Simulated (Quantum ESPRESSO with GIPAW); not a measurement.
# ¹⁹F MAS NMR of MgF₂ from first principles

Sellaite (MgF₂), space group P4₂/mnm, No. 136. The magnetic shielding tensors come from a GIPAW calculation (PBE, Quantum ESPRESSO), after the atoms had been relaxed in the given cell. A straight line, fitted to 6 measured shifts of other solids with a scatter of 6.5 ppm, turns shielding into shift; the zero is CFCl₃. The spectrum is drawn from the tensors for spinning at 50 kHz in 11.7 T, with lines 2.0 ppm wide; couplings between nuclei are left out.

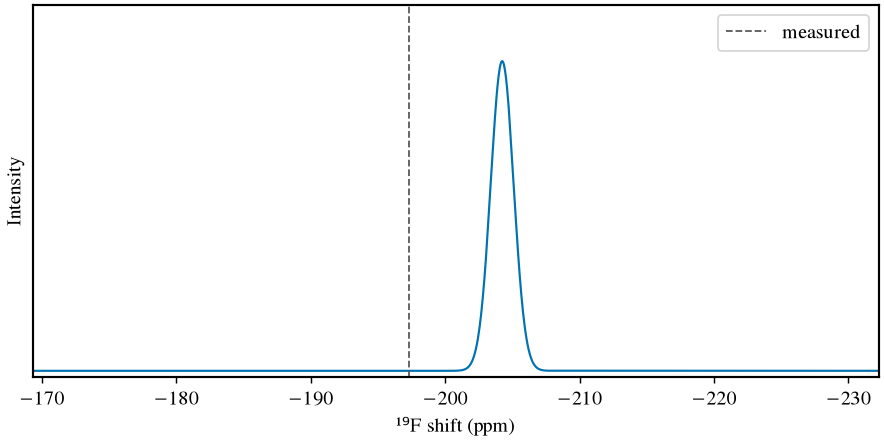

All F atoms are equivalent, each with three Mg at 1.98 to 2.00 Å.

Measured shift (dashed): −197.3 ppm, in “NMR parameters in alkali, alkaline earth and rare earth fluorides from first principle calculations” (2011, arXiv:1105.1645). The calculation misses it by 6.9 ppm.

Cost of the run (Quantum ESPRESSO's gipaw.x, NMR shieldings, PBE, MgF2, 6 atoms, k-mesh 5×5×7, cutoff 65 Ry): 3.6 min of wall time on 4 MPI ranks of Arm Neoverse V2, shared host. The earlier runs whose files it reads are not counted.

[This study's Quantum ESPRESSO runs used a patched development version (8.0dev).]
